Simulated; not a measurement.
**CH$_{7}$AlBN: molecular dynamics**

- system: CH$_{7}$AlBN
- method: RKS revPBE/def2-SVP

The geometry comes from this level: PBE0-D4/def2-TZVP. Figures and captions count atoms from 1; the log counts them from 0 in places.

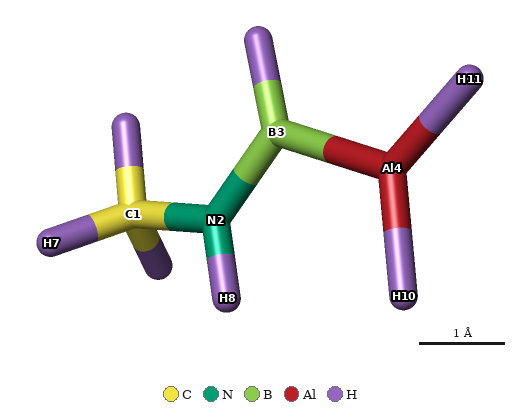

Fig. 1: The structure as given in the input (stick view, seen at a tilt; atoms are numbered from 1 in the order of the input). Sticks mark near contacts. Bond lengths as drawn: Al–B 2.13 Å, Al–H 1.60 Å, B–H 1.20 Å, B–N 1.39 Å, C–H 1.09 Å, C–N 1.45 Å and H–N 1.01 Å.

### Input
```yaml
crystal:
  periodic: [false, false, false]
  atoms:
    - {symbol: C, position_ang: [-0.824149, 1.734216, 0.293506]}
    - {symbol: N, position_ang: [-0.474886, 0.339275, 0.128076]}
    - {symbol: B, position_ang: [0.774531, -0.183853, -0.176326]}
    - {symbol: Al, position_ang: [0.960597, -2.302918, -0.351754]}
    - {symbol: H, position_ang: [-1.588398, 2.040964, -0.427108]}
    - {symbol: H, position_ang: [0.066277, 2.341575, 0.135999]}
    - {symbol: H, position_ang: [-1.208260, 1.931487, 1.299020]}
    - {symbol: H, position_ang: [-1.259365, -0.283159, 0.258731]}
    - {symbol: H, position_ang: [1.657783, 0.622310, -0.316970]}
    - {symbol: H, position_ang: [-0.343742, -3.208634, -0.124639]}
    - {symbol: H, position_ang: [2.305113, -3.088263, -0.697835]}
basis:
  gaussian: {orbitals: def2-SVP}
hamiltonian: {xc: {name: revPBE}}
md: {timestep: 1 fs, n_steps: 20, ensemble: nvt_nose_hoover, temperature: 500, initial_velocities: maxwell_boltzmann, seed: 152}
```

Run as:
```bash
dft run in.yaml --threads 2 --pin off --events-out ev --progress --plain --max-ram 4352MiB
```

### The program's output
```
Functional definition: revPBE
  name "revPBE"
  cite "Zhang & Yang, Phys. Rev. Lett. 80, 890 (1998) doi:10.1103/PhysRevLett.80.890"
  cite "Perdew, Burke & Ernzerhof, Phys. Rev. Lett. 77, 3865 (1996) doi:10.1103/PhysRevLett.77.3865"
  parameter kappa = 1.245
  parameter beta = 0.06672455060314922
  exchange = pbe_x(kappa = kappa, mu = beta*pi^2/3)
  correlation = pbe_c(beta = beta)
1083 factors; their error is unknown
mean field evaluation 1: about -9898.9844 eV, gradient 5.6e1 eV
mean field evaluation 2: about -9859.0492 eV, gradient 1.2e2 eV
mean field evaluation 4: about -9907.0257 eV, gradient 9.4e0 eV
mean field evaluation 8: about -9907.2503 eV, gradient 2.5e-1 eV
mean field evaluation 16: about -9907.1992 eV, gradient 8.7e-5 eV
mean field -9907.19924034 eV, -364.0828567415 hartree, gradient 1.4e-5 eV, S^2 0.000000; 0 other end points of the search recorded, 0 dependent functions left out
the calculation of the forces begins
reference -9907.19929494 eV, -364.0828587481 hartree; 19, 19 occupied and 76, 76 virtual orbitals, 1083 factors
md step     0: t =     0.00 fs  T =   500.0 K  F+E_penalty+E_count = -9907.19924034 eV  E_kin = 0.581670 eV  conserved = -9906.61757034 eV  (27 SCF iters)
these checks for a lower state are left out or cut short: starts, cluster_reference, orbital_swaps, neighbouring_geometries, increment
1083 factors; their error is unknown
mean field -9907.14238397 eV, -364.0807673085 hartree, gradient 1.8e-5 eV, S^2 0.000000; 0 other end points of the search recorded, 0 dependent functions left out
[... from here on the field's lines of each further geometry are left out, up to the last ...]
md step     1: t =     1.00 fs  T =   455.2 K  F+E_penalty+E_count = -9907.14238397 eV  E_kin = 0.529584 eV  conserved = -9906.61280070 eV  (29 SCF iters)
md step     2: t =     2.00 fs  T =   422.2 K  F+E_penalty+E_count = -9907.10246136 eV  E_kin = 0.491190 eV  conserved = -9906.61128238 eV  (29 SCF iters)
md step     3: t =     3.00 fs  T =   415.8 K  F+E_penalty+E_count = -9907.09983932 eV  E_kin = 0.483706 eV  conserved = -9906.61616825 eV  (29 SCF iters)
md step     4: t =     4.00 fs  T =   389.4 K  F+E_penalty+E_count = -9907.06983769 eV  E_kin = 0.452950 eV  conserved = -9906.61696165 eV  (29 SCF iters)
md step     5: t =     5.00 fs  T =   330.2 K  F+E_penalty+E_count = -9906.99693858 eV  E_kin = 0.384114 eV  conserved = -9906.61295297 eV  (29 SCF iters)
md step     6: t =     6.00 fs  T =   281.3 K  F+E_penalty+E_count = -9906.93684244 eV  E_kin = 0.327245 eV  conserved = -9906.60979499 eV  (30 SCF iters)
md step     7: t =     7.00 fs  T =   281.5 K  F+E_penalty+E_count = -9906.93742708 eV  E_kin = 0.327507 eV  conserved = -9906.61021006 eV  (29 SCF iters)
md step     8: t =     8.00 fs  T =   325.7 K  F+E_penalty+E_count = -9906.99239215 eV  E_kin = 0.378897 eV  conserved = -9906.61391579 eV  (29 SCF iters)
md step     9: t =     9.00 fs  T =   368.6 K  F+E_penalty+E_count = -9907.04590696 eV  E_kin = 0.428809 eV  conserved = -9906.61769644 eV  (29 SCF iters)
md step    10: t =    10.00 fs  T =   370.8 K  F+E_penalty+E_count = -9907.04652573 eV  E_kin = 0.431401 eV  conserved = -9906.61593471 eV  (29 SCF iters)
md step    11: t =    11.00 fs  T =   356.6 K  F+E_penalty+E_count = -9907.02437856 eV  E_kin = 0.414859 eV  conserved = -9906.61056131 eV  (29 SCF iters)
md step    12: t =    12.00 fs  T =   378.5 K  F+E_penalty+E_count = -9907.05158103 eV  E_kin = 0.440308 eV  conserved = -9906.61257249 eV  (29 SCF iters)
md step    13: t =    13.00 fs  T =   417.8 K  F+E_penalty+E_count = -9907.10178134 eV  E_kin = 0.486011 eV  conserved = -9906.61737100 eV  (29 SCF iters)
md step    14: t =    14.00 fs  T =   421.5 K  F+E_penalty+E_count = -9907.10518761 eV  E_kin = 0.490342 eV  conserved = -9906.61678198 eV  (29 SCF iters)
md step    15: t =    15.00 fs  T =   389.0 K  F+E_penalty+E_count = -9907.06379562 eV  E_kin = 0.452575 eV  conserved = -9906.61349613 eV  (29 SCF iters)
md step    16: t =    16.00 fs  T =   357.6 K  F+E_penalty+E_count = -9907.02476282 eV  E_kin = 0.415954 eV  conserved = -9906.61141680 eV  (31 SCF iters)
md step    17: t =    17.00 fs  T =   352.8 K  F+E_penalty+E_count = -9907.01968589 eV  E_kin = 0.410449 eV  conserved = -9906.61218484 eV  (30 SCF iters)
md step    18: t =    18.00 fs  T =   364.9 K  F+E_penalty+E_count = -9907.03646464 eV  E_kin = 0.424494 eV  conserved = -9906.61528701 eV  (29 SCF iters)
md step    19: t =    19.00 fs  T =   359.0 K  F+E_penalty+E_count = -9907.03067985 eV  E_kin = 0.417682 eV  conserved = -9906.61670994 eV  (29 SCF iters)
the calculation of the forces begins
reference -9906.98780646 eV, -364.0750866900 hartree; 19, 19 occupied and 76, 76 virtual orbitals, 1083 factors
1083 factors; their error is unknown
mean field evaluation 192: about -9906.9876 eV, gradient 2.3e-1 eV
mean field -9906.98775073 eV, -364.0750846420 hartree, gradient 2.8e-5 eV, S^2 0.000000; 1 other end points of the search recorded, 0 dependent functions left out
the calculation of the forces begins
reference -9906.98780646 eV, -364.0750866900 hartree; 19, 19 occupied and 76, 76 virtual orbitals, 1083 factors
md step    20: t =    20.00 fs  T =   325.9 K  F+E_penalty+E_count = -9906.98775073 eV  E_kin = 0.379171 eV  conserved = -9906.61268884 eV  (29 SCF iters)
```

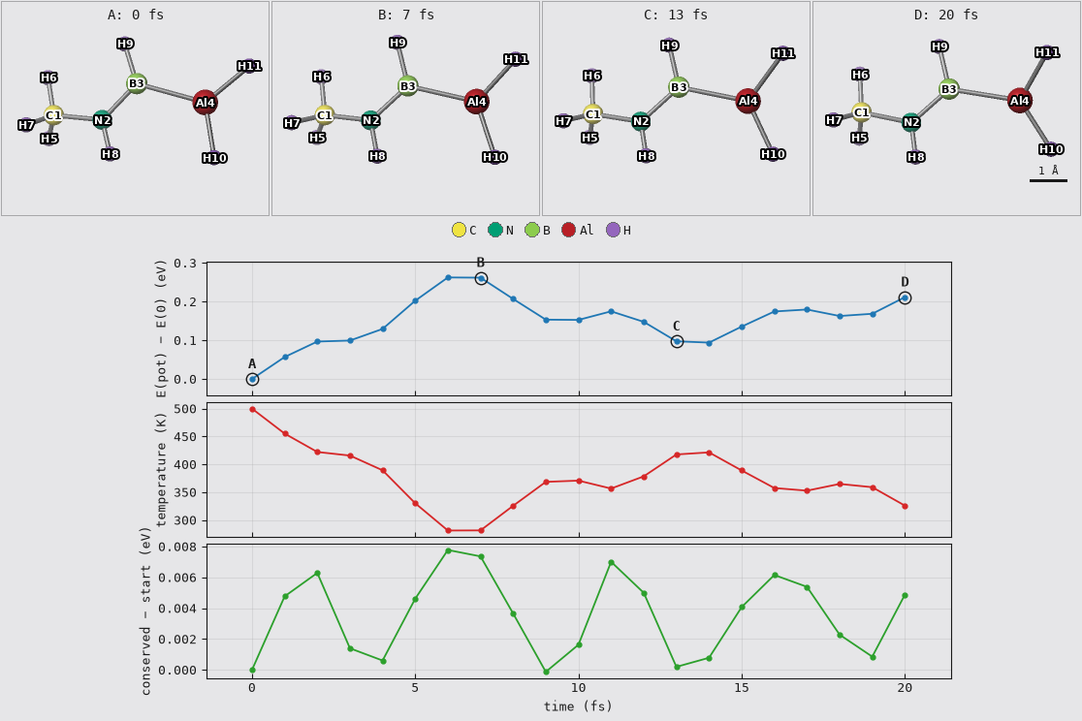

Fig. 2: Frames of the molecular dynamics (ball-and-stick, seen at a tilt) above the curves, on which the letters mark them. The trajectory kept here has 21 frames over 20 fs. The temperature starts at 500 K, ranges from 281 to 500 K and averages 372 K over the second half. The potential energy ends 0.211 eV above its first value. The conserved quantity stays within 0.0079 eV. After an unweighted best fit of the last frame on the first, the root-mean-square displacement is 0.30 Å, and H10 has moved furthest (0.65 Å).

```
Total energy: -9906.98780646 eV, -364.0750866900 hartree
Atom 0 at    -0.779992     1.900674     0.258297 Å, force    -0.298574    -2.466223     0.153221 eV/Å
Atom 1 at    -0.550291     0.359316     0.226642 Å, force     1.777512     2.887054    -0.704142 eV/Å
Atom 2 at     0.634927    -0.274647    -0.170323 Å, force     0.447201     0.523204    -0.017069 eV/Å
Atom 3 at     1.013268    -2.363997    -0.377118 Å, force    -0.100840     0.180615    -0.034642 eV/Å
Atom 4 at    -1.615677     2.103531    -0.453075 Å, force     0.211456     0.317040     0.249705 eV/Å
Atom 5 at     0.147350     2.421508    -0.026020 Å, force     0.063615    -0.046463    -0.096255 eV/Å
Atom 6 at    -1.059777     2.147347     1.301848 Å, force    -0.129622     0.344560    -0.095062 eV/Å
Atom 7 at    -1.377099    -0.146468     0.388045 Å, force    -1.704402    -0.965744     0.426269 eV/Å
Atom 8 at     1.601984     0.502884    -0.412825 Å, force    -0.507641    -0.413635     0.092081 eV/Å
Atom 9 at    -0.001384    -3.573637    -0.634340 Å, force    -0.215616    -0.117112    -0.001915 eV/Å
Atom 10 at     2.542958    -2.752204    -0.372009 Å, force     0.456911    -0.243295     0.027810 eV/Å
Dipole moment:    -0.527426     0.492225     0.150696 e Å
```

### Trajectory as extended XYZ (Å, eV, eV/Å), 9 of the 21 frames kept, from step=0 to step=20
```
11
Properties=species:S:1:pos:R:3:forces:R:3 step=0 time_fs=0.0 energy=-9907.19924 temperature=500.0
C    -0.8241    1.7342    0.2935    0.0150  -0.1570  -0.0145
N    -0.4749    0.3393    0.1281   -0.0117   0.2794   0.0210
B     0.7745   -0.1839   -0.1763    0.3575  -0.5380  -0.1119
Al    0.9606   -2.3029   -0.3518    0.0425   0.0820  -0.0073
H    -1.5884    2.0410   -0.4271   -0.4357   0.2126  -0.3666
H     0.0663    2.3416    0.1360    0.4383   0.3717  -0.0726
H    -1.2083    1.9315    1.2990   -0.2369   0.1548   0.5376
H    -1.2594   -0.2832    0.2587   -0.5568  -0.4203   0.0951
H     1.6578    0.6223   -0.3170    0.3790   0.2960  -0.0630
H    -0.3437   -3.2086   -0.1246   -0.1820  -0.1494   0.0313
H     2.3051   -3.0883   -0.6978    0.1908  -0.1318  -0.0491
11
Properties=species:S:1:pos:R:3:forces:R:3 step=2 time_fs=2.0 energy=-9907.10246 temperature=422.2
C    -0.8200    1.7240    0.2910    0.3356   1.4132   0.0264
N    -0.4834    0.3557    0.1377    1.3227   0.4372  -0.2451
B     0.7553   -0.1923   -0.1831    0.4948  -0.3902   0.0831
Al    0.9666   -2.3072   -0.3534   -0.3442   0.1396   0.0117
H    -1.5758    2.0770   -0.4165   -0.5129   0.0137  -0.5344
H     0.0798    2.3304    0.1027    0.1634   0.1857   0.0383
H    -1.2028    2.0045    1.2825   -0.0999  -0.1323   0.5451
H    -1.2381   -0.2422    0.3009   -1.8804  -1.5333   0.2910
H     1.6840    0.5813   -0.2794    0.1588   0.2496  -0.1538
H    -0.3233   -3.2561   -0.1835   -0.1136  -0.1075   0.0338
H     2.3218   -3.0381   -0.6664    0.4755  -0.2756  -0.0962
11
Properties=species:S:1:pos:R:3:forces:R:3 step=5 time_fs=5.0 energy=-9906.99694 temperature=330.2
C    -0.8124    1.7192    0.2874   -0.2838   3.8976   0.0443
N    -0.4918    0.3798    0.1514   -1.2016  -2.8885   0.3966
B     0.7301   -0.2073   -0.1925    0.8433   0.0144   0.3574
Al    0.9745   -2.3135   -0.3558   -0.4863  -0.1494  -0.0803
H    -1.5858    2.1265   -0.4321    0.2005  -0.5476   0.0862
H     0.1063    2.3236    0.0573   -0.3330  -0.1217   0.2140
H    -1.1973    2.0990    1.2876    0.3233  -0.6956  -0.2763
H    -1.3046   -0.2619    0.3761    0.9003   0.6556  -0.4782
H     1.7290    0.5348   -0.2349   -0.4463  -0.0241  -0.2576
H    -0.2989   -3.3335   -0.2695    0.1072   0.0718   0.0355
H     2.3803   -2.9820   -0.6257    0.3764  -0.2125  -0.0418
11
Properties=species:S:1:pos:R:3:forces:R:3 step=8 time_fs=8.0 energy=-9906.99239 temperature=325.7
C    -0.8065    1.7407    0.2839   -0.4611   3.2565  -0.2195
N    -0.5060    0.3879    0.1672   -0.8279  -2.8431   0.3404
B     0.7112   -0.2222   -0.1991    0.5373   0.2316   0.6420
Al    0.9810   -2.3202   -0.3586   -0.1019  -0.5774  -0.2311
H    -1.5837    2.1332   -0.4443    0.2495  -0.5134   0.2034
H     0.1102    2.3105    0.0286   -0.0008   0.1529   0.1352
H    -1.1678    2.1382    1.2763    0.2143  -0.6060  -0.1029
H    -1.3175   -0.2440    0.4161    0.8499   0.6503  -0.5392
H     1.7390    0.4885   -0.2124   -0.5542   0.0150  -0.3491
H    -0.2657   -3.4050   -0.3523    0.2667   0.2169   0.0541
H     2.4681   -2.9431   -0.5883   -0.1717   0.0167   0.0667
11
Properties=species:S:1:pos:R:3:forces:R:3 step=10 time_fs=10.0 energy=-9907.04653 temperature=370.8
C    -0.8043    1.7685    0.2809    0.0507   1.3205  -0.4262
N    -0.5184    0.3834    0.1789    1.4325  -0.5756  -0.3641
B     0.7012   -0.2313   -0.2007   -0.0354   0.1707   0.7841
Al    0.9851   -2.3256   -0.3608    0.1956  -0.7150  -0.2877
H    -1.5704    2.1127   -0.4432   -0.2215  -0.1175  -0.1479
H     0.1103    2.3071    0.0164    0.3621   0.4116   0.0063
H    -1.1371    2.1347    1.2625   -0.1047  -0.1673   0.5534
H    -1.2853   -0.2008    0.4175   -1.2320  -0.9184   0.0930
H     1.7197    0.4581   -0.2137   -0.2482   0.2505  -0.3825
H    -0.2317   -3.4432   -0.4050    0.2683   0.2292   0.0676
H     2.5218   -2.9177   -0.5607   -0.4675   0.1111   0.1041
11
Properties=species:S:1:pos:R:3:forces:R:3 step=12 time_fs=12.0 energy=-9907.05158 temperature=378.5
C    -0.8020    1.8007    0.2765    0.6419  -0.3181  -0.3281
N    -0.5272    0.3772    0.1897    2.0096   0.5859  -0.5855
B     0.6911   -0.2398   -0.1996   -0.5761  -0.0366   0.8331
Al    0.9895   -2.3321   -0.3634    0.4247  -0.6671  -0.2924
H    -1.5654    2.0877   -0.4475   -0.5805   0.2553  -0.3785
H     0.1231    2.3186    0.0048    0.2844   0.3810  -0.0165
H    -1.1099    2.1244    1.2687   -0.2758   0.1577   0.7296
H    -1.2962   -0.1895    0.4212   -1.6604  -1.1586   0.2438
H     1.6911    0.4373   -0.2295    0.1437   0.5096  -0.3857
H    -0.1876   -3.4727   -0.4552    0.1763   0.1653   0.0736
H     2.5580   -2.8883   -0.5293   -0.5880   0.1255   0.1066
11
Properties=species:S:1:pos:R:3:forces:R:3 step=15 time_fs=15.0 energy=-9907.06380 temperature=389.0
C    -0.7948    1.8465    0.2685    0.3419  -1.2495   0.2021
N    -0.5327    0.3696    0.2036   -0.9525  -0.2871   0.1206
B     0.6721   -0.2529   -0.1924   -0.4960  -0.1128   0.6701
Al    0.9972   -2.3434   -0.3680    0.5338  -0.3209  -0.2118
H    -1.5937    2.0688   -0.4747    0.0304   0.3590   0.2878
H     0.1559    2.3594   -0.0124   -0.3732  -0.0188   0.1018
H    -1.0866    2.1196    1.3177   -0.0690   0.1679  -0.4915
H    -1.3935   -0.2273    0.4340    1.3218   1.0358  -0.4956
H     1.6589    0.4425   -0.2804    0.1323   0.4278  -0.3071
H    -0.1108   -3.5068   -0.5255   -0.0654  -0.0254   0.0542
H     2.5716   -2.8360   -0.4747   -0.4041   0.0240   0.0694
11
Properties=species:S:1:pos:R:3:forces:R:3 step=18 time_fs=18.0 energy=-9907.03646 temperature=364.9
C    -0.7853    1.8835    0.2617   -0.3366  -1.9397   0.3139
N    -0.5423    0.3615    0.2177   -0.3984   1.1164  -0.1833
B     0.6494   -0.2666   -0.1800    0.2296   0.3098   0.2726
Al    1.0066   -2.3558   -0.3734    0.2251   0.0643  -0.0895
H    -1.6207    2.0803   -0.4797    0.5437   0.3213   0.6712
H     0.1615    2.4006   -0.0222   -0.3675  -0.1509   0.0481
H    -1.0704    2.1300    1.3315    0.0027   0.2245  -0.8498
H    -1.4038   -0.1957    0.4121    0.6114   0.5162  -0.1488
H     1.6343    0.4809   -0.3568   -0.4035  -0.1522  -0.0775
H    -0.0391   -3.5428   -0.5913   -0.2316  -0.1580   0.0117
H     2.5527   -2.7820   -0.4142    0.1252  -0.1518   0.0315
11
Properties=species:S:1:pos:R:3:forces:R:3 step=20 time_fs=20.0 energy=-9906.98775 temperature=325.9
C    -0.7800    1.9007    0.2583   -0.2986  -2.4662   0.1532
N    -0.5503    0.3593    0.2266    1.7775   2.8871  -0.7041
B     0.6349   -0.2746   -0.1703    0.4472   0.5232  -0.0171
Al    1.0133   -2.3640   -0.3771   -0.1008   0.1806  -0.0346
H    -1.6157    2.1035   -0.4531    0.2115   0.3170   0.2497
H     0.1474    2.4215   -0.0260    0.0636  -0.0465  -0.0963
H    -1.0598    2.1473    1.3018   -0.1296   0.3446  -0.0951
H    -1.3771   -0.1465    0.3880   -1.7044  -0.9657   0.4263
H     1.6020    0.5029   -0.4128   -0.5076  -0.4136   0.0921
H    -0.0014   -3.5736   -0.6343   -0.2156  -0.1171  -0.0019
H     2.5430   -2.7522   -0.3720    0.4569  -0.2433   0.0278
```

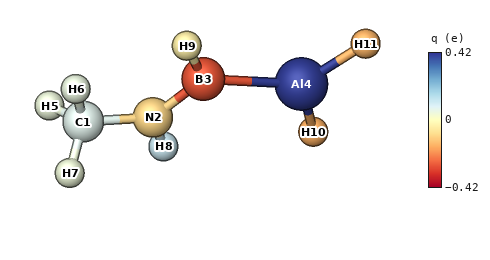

Fig. 3: Mulliken charges, as the colour of each atom (ball-and-stick view, seen at a tilt; atoms are numbered from 1 in the order of the input). By element: C +0.07, N −0.10, B −0.28, Al +0.40 and H −0.16 to +0.12 e.

### Key numbers

| quantity | value |
| --- | --- |
| outcome | finished |
| mean temperature over the second half | 372 K |
| trajectory | 20 steps, 20 fs |
| ensemble | nvt_nose_hoover |
| temperature in the input | 500 K |
| time step | 1 fs |
| potential energy (last step) | −9906.9878 eV |
| SCF solution under orbital rotations (last step) | stable |
| largest force (length of the vector) (last step) | 3.463 eV/Å |
| dipole moment (last step) | 3.54 D |
| hardware | 2 threads of Arm Neoverse V1, 23 GiB of memory available, shared host |
| wall time | 36 s (CPU time 69 s) |
| peak memory | 0.12 GiB |

### Notes

So short a trajectory is not equilibrated.
